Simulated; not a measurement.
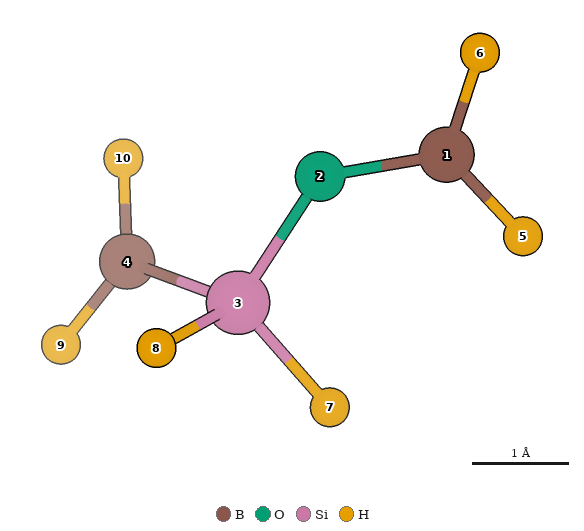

The input geometry (ball-and-stick view, seen at a tilt; atoms are numbered from 1 in the order of the input).

## Single-point calculation of B2SiH6O

B2SiH6O, SMILES BO[SiH2]B, computed with RKS HSE06/def2-TZVPP.

The geometry comes from this level: PBE0-D4/def2-TZVP.

What the program printed
```
Functional definition: HSE06
  name "HSE06"
  cite "Heyd, Scuseria & Ernzerhof, J. Chem. Phys. 118, 8207 (2003) doi:10.1063/1.1564060"
  cite "Krukau, Vydrov, Izmaylov & Scuseria, J. Chem. Phys. 125, 224106 (2006) doi:10.1063/1.2404663"
  cite "Heyd & Scuseria, J. Chem. Phys. 120, 7274 (2004) doi:10.1063/1.1668634"
  cite "Ernzerhof & Perdew, J. Chem. Phys. 109, 3313 (1998) doi:10.1063/1.476928"
  cite "Perdew, Burke & Ernzerhof, Phys. Rev. Lett. 77, 3865 (1996) doi:10.1103/PhysRevLett.77.3865"
  parent pbe
  parameter a = 0.25
  parameter omega = 0.11/bohr
  # The whole range is PBE's own exchange, as in plane waves. The composition of these papers is wPBEh.
  exchange = pbe_x - a*pbe_x_sr(omega) + a*exact_x_sr(omega)
  correlation = pbe_c
3826 factors; integrals over basis functions are off by at most 2.7e-8 eV
120 factors; integrals over basis functions are off by at most 1.3e-9 eV
mean field evaluation 1: about -11364.2991 eV, gradient 5.0e1 eV
mean field evaluation 2: about -11354.9465 eV, gradient 8.7e1 eV
mean field evaluation 4: about -11368.8819 eV, gradient 2.8e0 eV
mean field evaluation 8: about -11369.0288 eV, gradient 2.0e-1 eV
mean field evaluation 16: about -11369.0289 eV, gradient 3.4e-5 eV
mean field -11369.02891289 eV, -417.8041063441 hartree, gradient 4.1e-8 eV, S^2 0.000000; 0 other end points of the search recorded, 0 dependent functions left out
reference -11369.02891790 eV, -417.8041065281 hartree; 19, 19 occupied and 200, 200 virtual orbitals, 3826 factors
Total energy: -11369.02891790 eV, -417.8041065281 hartree
```

This output came from the following input.

The input
```yaml
crystal:
  periodic: [false, false, false]
  atoms:
    - {symbol: B, position_ang: [-1.561873, 1.345189, 0.643219]}
    - {symbol: O, position_ang: [-0.292293, 1.025740, 0.336885]}
    - {symbol: Si, position_ang: [0.359637, -0.110691, -0.691494]}
    - {symbol: B, position_ang: [1.554565, -1.416177, 0.241549]}
    - {symbol: H, position_ang: [-2.475148, 0.753147, 0.126303]}
    - {symbol: H, position_ang: [-1.748443, 2.223870, 1.437776]}
    - {symbol: H, position_ang: [-0.747171, -0.840530, -1.378568]}
    - {symbol: H, position_ang: [1.139163, 0.634032, -1.719271]}
    - {symbol: H, position_ang: [2.108018, -2.250591, -0.413916]}
    - {symbol: H, position_ang: [1.746647, -1.415189, 1.420418]}
basis:
  gaussian: {orbitals: def2-TZVPP, final_grid: {core_spheres: 20, valence_spheres: 16, degree: 47}, nuclear_model: gaussian}
hamiltonian: {xc: {name: HSE06}}
accuracy: high
```

Launch command:
```bash
dft run in.yaml --threads 2 --pin off --events-out ev --progress --plain --max-ram 4352MiB
```

Results in brief

```json
{"quantity": "outcome", "value": "converged"}
{"quantity": "total energy", "value": "−11369.0289 eV"}
{"quantity": "SCF solution under orbital rotations", "value": "stable"}
{"quantity": "hardware", "value": "2 threads of Arm Neoverse V2, 108 GiB of memory available, shared host"}
{"quantity": "wall time", "value": "18 s (CPU time 35 s)"}
{"quantity": "peak memory", "value": "1.3 GiB"}
```
